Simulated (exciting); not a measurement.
```
CELL_PARAMETERS angstrom
3.95932 0.00000 0.00000
0.00000 3.95932 0.00000
0.00000 0.00000 3.95932
ATOMIC_POSITIONS crystal
Pb 0.00000 0.00000 0.00000
Pb 0.50000 0.50000 0.50000
```

Space group Im-3m; a structure from a database of computed crystals, not necessarily the ambient phase; spin-polarised.

The calculation used exciting, exciting Kohn-Sham DFT of a periodic cell, PBEsol, all-electron LAPW+lo, shipped species files.

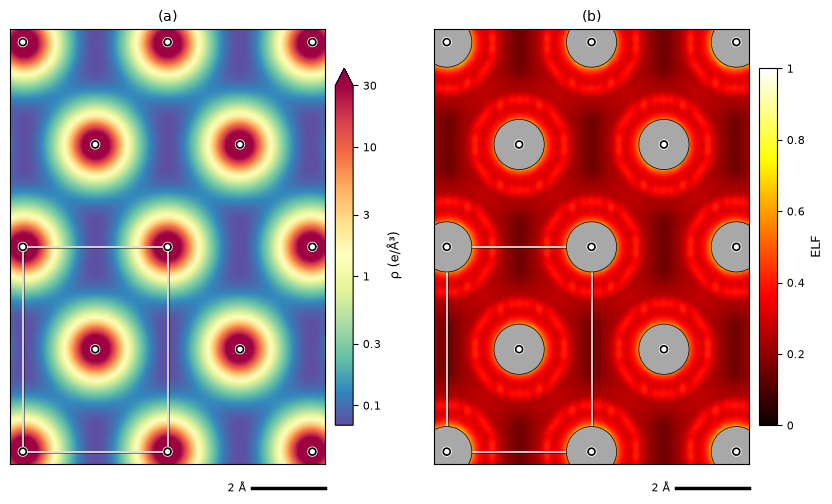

Pb. (a) electron density; (b) ELF on the (011) plane of the conventional cell. Circles mark the nuclei in the plane (Pb). Grey discs cover the atomic cores in the ELF map.

**What does the map show?**

The plane passes through Pb nuclei.
Pb–Pb (3.43 Å): ρ is about 0.13 e/Å³ halfway; the ELF is about 0.25 at the midpoint; no shared electron pair shows on this line.
Between the atoms the lowest density in this plane is 0.07 e/Å³.

Run time: the exciting run behind this needed 73 s of wall time on one thread of Arm Neoverse V1. Command: `OMP_NUM_THREADS=1 exciting_smp`. The host was shared with other jobs.
